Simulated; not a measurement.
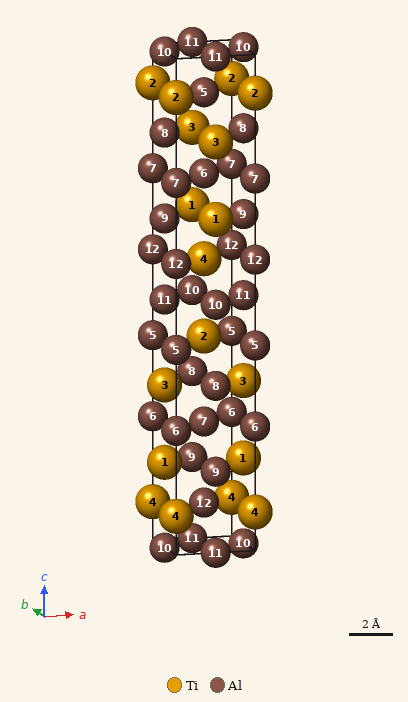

Figure 1. The structure as given in the input (spheres-only view of the cell 2 times as large as that of the calculation, set on its symmetry axes, seen slightly off an axis; atoms are numbered from 1 in the order of the input). An atom can appear more than once, as a periodic image.

TiAl2: geometry relaxation (part 1 of 2)

System: TiAl2 (I4₁/amd, 12 atoms in the cell).
Method: DFT LDA, scalar-relativistic, plane waves, PAW, no spin polarisation.

The structure derives from a Materials Project entry. It belongs to a series of runs on one base structure; here: cell and atoms relaxed tightly for response. Figures and captions count atoms from 1; the log counts them from 0 in places.

## Input file
```yaml
crystal:
  lattice:
    - [-1.9484360404, 1.9484360404, 11.9481011586]
    - [1.9484360404, -1.9484360404, 11.9481011586]
    - [1.9484360404, 1.9484360404, -11.9481011586]
  atoms:
    - { symbol: Ti, position: [0.672078909, 0.172078909, 0.5] }
    - { symbol: Ti, position: [0.922078909, 0.922078909, 0.0] }
    - { symbol: Ti, position: [0.827921091, 0.327921091, 0.5] }
    - { symbol: Ti, position: [0.077921091, 0.077921091, 0.0] }
    - { symbol: Al, position: [0.413459857, 0.413459857, 0.0] }
    - { symbol: Al, position: [0.2500782897, 0.2500782897, 0.0] }
    - { symbol: Al, position: [0.7499217103, 0.7499217103, 0.0] }
    - { symbol: Al, position: [0.336540143, 0.836540143, 0.5] }
    - { symbol: Al, position: [0.163459857, 0.663459857, 0.5] }
    - { symbol: Al, position: [0.4999217103, 0.9999217103, 0.5] }
    - { symbol: Al, position: [7.82897e-05, 0.5000782897, 0.5] }
    - { symbol: Al, position: [0.586540143, 0.586540143, 0.0] }
basis:
  ecutwfc: 420
kpoints:
  mp_grid: { grid: [12, 12, 12] }
hamiltonian:
  xc: lda
scf:
  occupations: { method: fermi_dirac, width: 0.15 }
output:
  forces: true
  stress: true
  eigenvalues: true
relax:
  adjacent_minimum: "off"
  f_tol: 0.001
  max_steps: 60
  cell: { stress_tol: 0.01 }
```

Launched with:
```bash
dft run input.yaml --threads 4 --pin off --max-ram 12288MiB --backend cpu --events-out ev --progress --plain --runs-dir out
```

## What the program printed
```
basis.fft_grid_basis auto: the FFT boxes are laid along the combinations [[1, 0, 1], [0, 1, 1], [0, 0, 1]] of the cell's own vectors, 3.897, 3.897 and 12.262 Å long. The dense box has 27×27×90 points. Along the cell's own vectors, as sized, it would have 90×90×90, 11.11 times as many. Of the 16 symmetry operations that the crystal satisfies within crystal.symmetry.tolerance (time reversal apart; of a slab, those that keep its plane) the dense box along the cell's own vectors carries 16, and the one as laid loses 12 of those. basis.fft_grid_basis: typed keeps the cell's own vectors: state it where this run's energies or levels are differenced outside the engine with another run's, or held beside a run that keeps those vectors.
band count auto-derived: 49 (N_el = 72.0; filled up to band 36; 48 by the electrons, moments and atoms)
Engine: dft, x86_64-unknown-linux-gnu
Pseudopotentials: kind: paw
Pseudopotential: Ti, paw, valence charge 12, recommended cutoff 420 eV (normal), Ti.paw
Pseudopotential: Al, paw, valence charge 3, recommended cutoff 420 eV (normal), Al.paw
Functional definition: SPW92
  exchange = slater_x
  correlation = pw_c
Crystal: 12 atoms, lattice volume = 181.439 Å³
Basis set: ecut = 420 eV, 3579 PW (Γ), FFT grids on a1+a3, a2+a3, a3
Bands: 49, of which v1, the nominal top of the filled ones, is band 36 counted from 1 (35 counted from 0)
Symmetry: 16 space group operations
Space group: I41/amd (ITA 141), of the structure as read, at distance tolerance 5.7e-5 Å
k-points: 163 of 1728
Non-local potential: Ti, projectors of the file, l = 0: 3, l = 1: 2, l = 2: 3, l = 3: 1
Non-local potential: Al, projectors of the file, l = 0: 2, l = 1: 2, l = 2: 1
PAW form: soft (Blöchl's): semilocal exchange-correlation on the pseudo side does not see the compensation charge
PAW frozen core: Ti, regenerated for the run's functional, and the local potential with it (the file was generated under x = pbe(κ = 0.804, μ = 0.2195149727645171), c = pbe(β = 0.06672455060314922))
PAW frozen core: Al, regenerated for the run's functional, and the local potential with it (the file was generated under x = pbe(κ = 0.804, μ = 0.2195149727645171), c = pbe(β = 0.06672455060314922))
PAW one-centre angular grid: Ti, 590 points (default); XC on 64 Gauss nodes
PAW one-centre angular grid: Al, 110 points (default); XC on 64 Gauss nodes
Initial density: superposition of atomic densities (neutral atoms: chi_scale 0, normalization atom), corrected by the library's trained network
Initial wavefunctions: pseudopotential atomic-orbital guess
Functional: x = slater, c = lda
SCF iter   1: F=—  HF=-13909.865673 eV  |F-HF|=—  |Δ(HF+E_count)|=         —  Δρ=4.93e-3  dr2=6.05e-2  ethr=1.77e-3  ⟨swp⟩=7.1  Hψ=36460  notcnv=0
preconditioner: auto → Kerker (q_TF=auto, 2.339 Å⁻¹)  [metal: Δε(μ)=0.005 eV  Ē_g=4.959 eV  σ=0.150 eV  W_gap=0.01  n_scr=36 (ndim 8)  ℏωp=17.4 eV  f_vac=0.000  D(μ)=5.27/eV (n_scr^D=36)]
SCF iter   2: F=—  HF=-13909.859236 eV  |F-HF|=—  |Δ(HF+E_count)|=   6.44e-3  Δρ=2.90e-3  dr2=1.65e-2  ethr=8.40e-5  ⟨swp⟩=1.1  Hψ=9302  notcnv=0
SCF iter   3: F=—  HF=-13909.856140 eV  |F-HF|=—  |Δ(HF+E_count)|=   3.10e-3  Δρ=5.54e-4  dr2=9.72e-4  ethr=2.29e-5  ⟨swp⟩=2.5  Hψ=11197  notcnv=0
SCF iter   4: F=—  HF=-13909.855940 eV  |F-HF|=—  |Δ(HF+E_count)|=   2.00e-4  Δρ=1.19e-4  dr2=3.25e-5  ethr=1.35e-6  ⟨swp⟩=2.0  Hψ=9586  notcnv=0
SCF iter   5: F=—  HF=-13909.855928 eV  |F-HF|=—  |Δ(HF+E_count)|=   1.19e-5  Δρ=3.07e-5  dr2=1.97e-6  ethr=4.51e-8  ⟨swp⟩=2.0  Hψ=11861  notcnv=0
SCF iter   6: F=-13909.855927 eV  HF=-13909.855927 eV  |F-HF|=3.96e-8  |Δ(HF+E_count)|=   5.49e-7  Δρ=5.02e-6  dr2=5.53e-8  ethr=1.39e-10  ⟨swp⟩=4.5  Hψ=32424  notcnv=0
SCF 1 converged in 6 iterations: F = -13909.855927 eV  dr2 = 5.53e-8
  greatest PAW one-centre occupation: 0.999 electrons in one spin orbital (limit 2), on the Ti atom at site 3 (counted from 0), in its partial waves of l = 0
relax step   1: F+E_penalty+E_count = -13909.85592719 eV  Δ(F+E_penalty+E_count) = +0.000e0 eV  max|allowed force component| = 7.026e-3 eV/Å  Δτ_max = 0.0000 Å  P = +0.140 GPa  Ω = 181.439 Å³  (6 SCF iters, dr2 threshold 1.00e-7 eV, accepted)
Crystal: 12 atoms, lattice volume = 181.747 Å³
Basis set: ecut = 420 eV, 3589 PW (Γ), FFT grids on a1+a3, a2+a3, a3
Initial density: handed on by an earlier stage of this run
Initial wavefunctions: those handed on with the density
iter 1 solved again at ethr=7.35e-8 eV; its pass at ethr=3.10e-3 eV (dr2=5.29e-5 eV) is discarded
SCF iter   1: F=—  HF=-13909.855966 eV  |F-HF|=—  |Δ(HF+E_count)|=         —  Δρ=1.73e-4  dr2=5.69e-5  ethr=7.35e-8  ⟨swp⟩=3.0  Hψ=36791  notcnv=0
preconditioner: auto → Kerker (q_TF=auto, 2.338 Å⁻¹)  [metal: Δε(μ)=0.009 eV  Ē_g=4.975 eV  σ=0.150 eV  W_gap=0.01  n_scr=36 (ndim 8)  ℏωp=17.4 eV  f_vac=0.000  D(μ)=5.24/eV (n_scr^D=36)]
SCF iter   2: F=—  HF=-13909.855954 eV  |F-HF|=—  |Δ(HF+E_count)|=   1.23e-5  Δρ=9.47e-5  dr2=2.10e-5  ethr=7.35e-8  ⟨swp⟩=1.0  Hψ=7990  notcnv=0
SCF iter   3: F=—  HF=-13909.855947 eV  |F-HF|=—  |Δ(HF+E_count)|=   6.88e-6  Δρ=1.20e-5  dr2=4.13e-7  ethr=2.91e-8  ⟨swp⟩=2.2  Hψ=10636  notcnv=0
iter 4 did not close the SCF: its close was put off for the readings that it lacked (scf_convergence_deferred on its scf_iter line)
SCF iter   4: F=-13909.855947 eV  HF=-13909.855947 eV  |F-HF|=8.60e-9  |Δ(HF+E_count)|=   1.82e-7  Δρ=2.96e-6  dr2=1.37e-8  ethr=5.73e-10  ⟨swp⟩=2.0  Hψ=11097  notcnv=0
iter 5 did not close the SCF: its close was put off for the readings that it lacked (scf_convergence_deferred on its scf_iter line)
SCF iter   5: F=-13909.855947 eV  HF=-13909.855947 eV  |F-HF|=1.90e-9  |Δ(HF+E_count)|=   4.56e-9  Δρ=1.01e-6  dr2=2.19e-9  ethr=1.90e-11  ⟨swp⟩=2.1  Hψ=14174  notcnv=0
SCF iter   6: F=-13909.855947 eV  HF=-13909.855947 eV  |F-HF|=5.82e-11  |Δ(HF+E_count)|=  4.44e-10  Δρ=2.19e-7  dr2=9.47e-11  ethr=3.04e-12  ⟨swp⟩=1.2  Hψ=25335  notcnv=0
SCF 2 converged in 6 iterations: F = -13909.855947 eV  dr2 = 9.47e-11
relax step   2: F+E_penalty+E_count = -13909.85594665 eV  Δ(F+E_penalty+E_count) = -1.946e-5 eV  max|allowed force component| = 6.097e-3 eV/Å  Δτ_max = 0.0008 Å  P = -0.062 GPa  Ω = 181.747 Å³  energy of the carried Pulay correction = -1.330e-4 eV  (6 SCF iters, dr2 threshold 1.97e-7 eV, accepted)
Crystal: 12 atoms, lattice volume = 181.649 Å³
Basis set: ecut = 420 eV, 3587 PW (Γ), FFT grids on a1+a3, a2+a3, a3
iter 1 solved again at ethr=4.50e-8 eV; its pass at ethr=3.10e-3 eV (dr2=3.24e-5 eV) is discarded
SCF iter   1: F=—  HF=-13909.856060 eV  |F-HF|=—  |Δ(HF+E_count)|=         —  Δρ=9.44e-5  dr2=3.37e-5  ethr=4.50e-8  ⟨swp⟩=2.2  Hψ=35216  notcnv=0
preconditioner: auto → Kerker (q_TF=auto, 2.338 Å⁻¹)  [metal: Δε(μ)=0.007 eV  Ē_g=4.976 eV  σ=0.150 eV  W_gap=0.01  n_scr=36 (ndim 8)  ℏωp=17.4 eV  f_vac=0.000  D(μ)=5.23/eV (n_scr^D=36)]
SCF iter   2: F=—  HF=-13909.856055 eV  |F-HF|=—  |Δ(HF+E_count)|=   4.74e-6  Δρ=5.09e-5  dr2=1.21e-5  ethr=4.50e-8  ⟨swp⟩=1.0  Hψ=7987  notcnv=0
SCF iter   3: F=—  HF=-13909.856052 eV  |F-HF|=—  |Δ(HF+E_count)|=   2.76e-6  Δρ=6.05e-6  dr2=1.88e-7  ethr=1.68e-8  ⟨swp⟩=2.0  Hψ=10080  notcnv=0
iter 4 did not close the SCF: its close was put off for the readings that it lacked (scf_convergence_deferred on its scf_iter line)
SCF iter   4: F=-13909.856052 eV  HF=-13909.856052 eV  |F-HF|=6.06e-9  |Δ(HF+E_count)|=   6.14e-8  Δρ=2.35e-6  dr2=8.59e-9  ethr=2.62e-10  ⟨swp⟩=2.0  Hψ=11038  notcnv=0
iter 5 did not close the SCF: its close was put off for the readings that it lacked (scf_convergence_deferred on its scf_iter line)
SCF iter   5: F=-13909.856052 eV  HF=-13909.856052 eV  |F-HF|=4.20e-10  |Δ(HF+E_count)|=   2.39e-9  Δρ=6.08e-7  dr2=6.01e-10  ethr=1.19e-11  ⟨swp⟩=2.0  Hψ=13832  notcnv=0
SCF iter   6: F=-13909.856052 eV  HF=-13909.856052 eV  |F-HF|=2.36e-11  |Δ(HF+E_count)|=  1.78e-10  Δρ=1.35e-7  dr2=3.58e-11  ethr=1.00e-12  ⟨swp⟩=1.0  Hψ=24373  notcnv=0
SCF 3 converged in 6 iterations: F = -13909.856052 eV  dr2 = 3.58e-11
relax step   3: F+E_penalty+E_count = -13909.85605208 eV  Δ(F+E_penalty+E_count) = -1.054e-4 eV  max|allowed force component| = 1.131e-3 eV/Å  Δτ_max = 0.0007 Å  P = +0.001 GPa  Ω = 181.649 Å³  energy of the carried Pulay correction = -9.085e-5 eV  (6 SCF iters, dr2 threshold 5.05e-8 eV, accepted)
Crystal: 12 atoms, lattice volume = 181.650 Å³
iter 1 solved again at ethr=7.78e-11 eV; its pass at ethr=3.10e-3 eV (dr2=5.60e-8 eV) is discarded
SCF iter   1: F=—  HF=-13909.856052 eV  |F-HF|=—  |Δ(HF+E_count)|=         —  Δρ=3.91e-6  dr2=7.52e-8  ethr=7.78e-11  ⟨swp⟩=2.4  Hψ=35226  notcnv=0
SCF iter   2: F=—  HF=-13909.856052 eV  |F-HF|=—  |Δ(HF+E_count)|=   1.04e-8  Δρ=2.15e-6  dr2=2.61e-8  ethr=7.78e-11  ⟨swp⟩=1.1  Hψ=8001  notcnv=0
SCF iter   3: F=—  HF=-13909.856052 eV  |F-HF|=—  |Δ(HF+E_count)|=   6.09e-9  Δρ=3.80e-7  dr2=7.43e-10  ethr=3.62e-11  ⟨swp⟩=2.0  Hψ=10259  notcnv=0
iter 4 did not close the SCF: its close was put off for the readings that it lacked (scf_convergence_deferred on its scf_iter line)
SCF iter   4: F=-13909.856052 eV  HF=-13909.856052 eV  |F-HF|=2.18e-11  |Δ(HF+E_count)|=  2.11e-10  Δρ=1.30e-7  dr2=3.55e-11  ethr=1.03e-12  ⟨swp⟩=2.0  Hψ=10857  notcnv=0
iter 5 did not close the SCF: its close was put off for the readings that it lacked (scf_convergence_deferred on its scf_iter line)
SCF iter   5: F=-13909.856052 eV  HF=-13909.856052 eV  |F-HF|=0.00e0  |Δ(HF+E_count)|=  1.09e-11  Δρ=3.28e-8  dr2=1.63e-12  ethr=1.00e-12  ⟨swp⟩=1.0  Hψ=7987  notcnv=0
iter 6 did not close the SCF: its close was put off for the readings that it lacked (scf_convergence_deferred on its scf_iter line)
SCF iter   6: F=-13909.856052 eV  HF=-13909.856052 eV  |F-HF|=1.82e-12  |Δ(HF+E_count)|=  1.82e-12  Δρ=8.78e-9  dr2=1.61e-13  ethr=1.00e-12  ⟨swp⟩=1.0  Hψ=7987  notcnv=0
iter 7 did not close the SCF: its close was put off for the readings that it lacked (scf_convergence_deferred on its scf_iter line)
SCF iter   7: F=-13909.856052 eV  HF=-13909.856052 eV  |F-HF|=1.82e-12  |Δ(HF+E_count)|=  3.64e-12  Δρ=2.26e-9  dr2=1.01e-14  ethr=1.00e-12  ⟨swp⟩=1.0  Hψ=7987  notcnv=0
SCF iter   8: F=-13909.856052 eV  HF=-13909.856052 eV  |F-HF|=1.82e-12  |Δ(HF+E_count)|=  1.82e-12  Δρ=4.78e-10  dr2=3.76e-16  ethr=1.00e-12  ⟨swp⟩=1.0  Hψ=16627  notcnv=0
SCF 4 converged in 8 iterations: F = -13909.856052 eV  dr2 = 3.76e-16
relax step   4: F+E_penalty+E_count = -13909.85605196 eV  Δ(F+E_penalty+E_count) = +1.224e-7 eV  max|allowed force component| = 4.017e-4 eV/Å  Δτ_max = 0.0001 Å  P = -0.000 GPa  Ω = 181.650 Å³  energy of the carried Pulay correction = -9.129e-5 eV  (8 SCF iters, dr2 threshold 8.00e-11 eV, accepted)
Initial wavefunctions: pseudopotential atomic-orbital guess (no wavefunctions were taken with the density)
iter 1 solved again at ethr=6.34e-7 eV; its pass at ethr=3.10e-3 eV (dr2=4.57e-4 eV) is discarded
SCF iter   1: F=—  HF=-13909.856071 eV  |F-HF|=—  |Δ(HF+E_count)|=         —  Δρ=3.49e-5  dr2=4.69e-8  ethr=6.34e-7  ⟨swp⟩=2.9  Hψ=54144  notcnv=0
eigensolver tolerance schedule: the retry pair's looser diagonalisation over-reported the residual by 9729.67 of it (diagonalisation noise at an unbounded share of the residual, at the tolerance the schedule requests for it); recorded, not acted on — ethr = c·dr2/N_el stays at c = 1.0e-1
SCF iter   2: F=—  HF=-13909.856147 eV  |F-HF|=—  |Δ(HF+E_count)|=   7.54e-5  Δρ=1.77e-5  dr2=1.18e-8  ethr=6.52e-11  ⟨swp⟩=3.0  Hψ=12659  notcnv=0
SCF iter   3: F=—  HF=-13909.856147 eV  |F-HF|=—  |Δ(HF+E_count)|=   3.46e-7  Δρ=3.38e-7  dr2=1.62e-10  ethr=1.64e-11  ⟨swp⟩=1.0  Hψ=7987  notcnv=0
SCF iter   4: F=—  HF=-13909.856147 eV  |F-HF|=—  |Δ(HF+E_count)|=  4.00e-11  Δρ=5.35e-8  dr2=8.17e-12  ethr=1.00e-12  ⟨swp⟩=1.4  Hψ=8253  notcnv=0
iter 5 did not close the SCF: its close was put off for the readings that it lacked (scf_convergence_deferred on its scf_iter line)
SCF iter   5: F=-13909.856147 eV  HF=-13909.856147 eV  |F-HF|=3.64e-12  |Δ(HF+E_count)|=    0.00e0  Δρ=2.03e-8  dr2=1.07e-12  ethr=1.00e-12  ⟨swp⟩=1.0  Hψ=7987  notcnv=0
iter 6 did not close the SCF: its close was put off for the readings that it lacked (scf_convergence_deferred on its scf_iter line)
SCF iter   6: F=-13909.856147 eV  HF=-13909.856147 eV  |F-HF|=3.64e-12  |Δ(HF+E_count)|=  3.64e-12  Δρ=5.11e-9  dr2=6.12e-14  ethr=1.00e-12  ⟨swp⟩=1.0  Hψ=7987  notcnv=0
iter 7 did not close the SCF: its close was put off for the readings that it lacked (scf_convergence_deferred on its scf_iter line)
SCF iter   7: F=-13909.856147 eV  HF=-13909.856147 eV  |F-HF|=3.64e-12  |Δ(HF+E_count)|=    0.00e0  Δρ=1.22e-9  dr2=4.15e-15  ethr=1.00e-12  ⟨swp⟩=1.0  Hψ=7987  notcnv=0
iter 8 did not close the SCF: its close was put off for the readings that it lacked (scf_convergence_deferred on its scf_iter line)
SCF iter   8: F=-13909.856147 eV  HF=-13909.856147 eV  |F-HF|=1.82e-12  |Δ(HF+E_count)|=  1.82e-12  Δρ=3.19e-10  dr2=1.71e-16  ethr=1.00e-12  ⟨swp⟩=1.0  Hψ=7987  notcnv=0
SCF iter   9: F=-13909.856147 eV  HF=-13909.856147 eV  |F-HF|=1.82e-12  |Δ(HF+E_count)|=    0.00e0  Δρ=6.34e-11  dr2=8.41e-18  ethr=1.00e-12  ⟨swp⟩=1.5  Hψ=17263  notcnv=0
SCF 5 converged in 9 iterations: F = -13909.856147 eV  dr2 = 8.41e-18
relax step   5: F+E_penalty+E_count = -13909.85614717 eV  Δ(F+E_penalty+E_count) = -9.521e-5 eV  max|allowed force component| = 4.036e-4 eV/Å  Δτ_max = 0.0000 Å  P = +0.001 GPa  Ω = 181.650 Å³  stress off target by 2.59e-3 GPa  SCF on the basis re-selected at this cell (its energy is not comparable with the rows above)  (9 SCF iters)
```

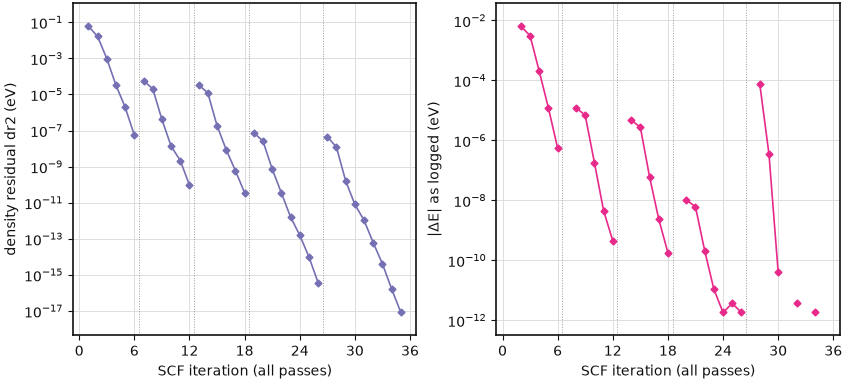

Figure 2. Convergence of the self-consistent field: density residual dr2 and size of the energy change against the SCF iteration. The dotted lines part the SCF passes of the relaxation: geometry steps, rejected trials and re-solves on a re-selected basis. The 5 passes take 6 to 9 iterations each, 35 in all.

Time and hardware: a run of the LDA cell relaxation behind this (12 atoms in its input) took 1.7 min on 4 threads of virtual AMD Turin (Zen 5), with a peak memory of 1.3 GiB. The host was shared, so the time is rough. The program was a development build.
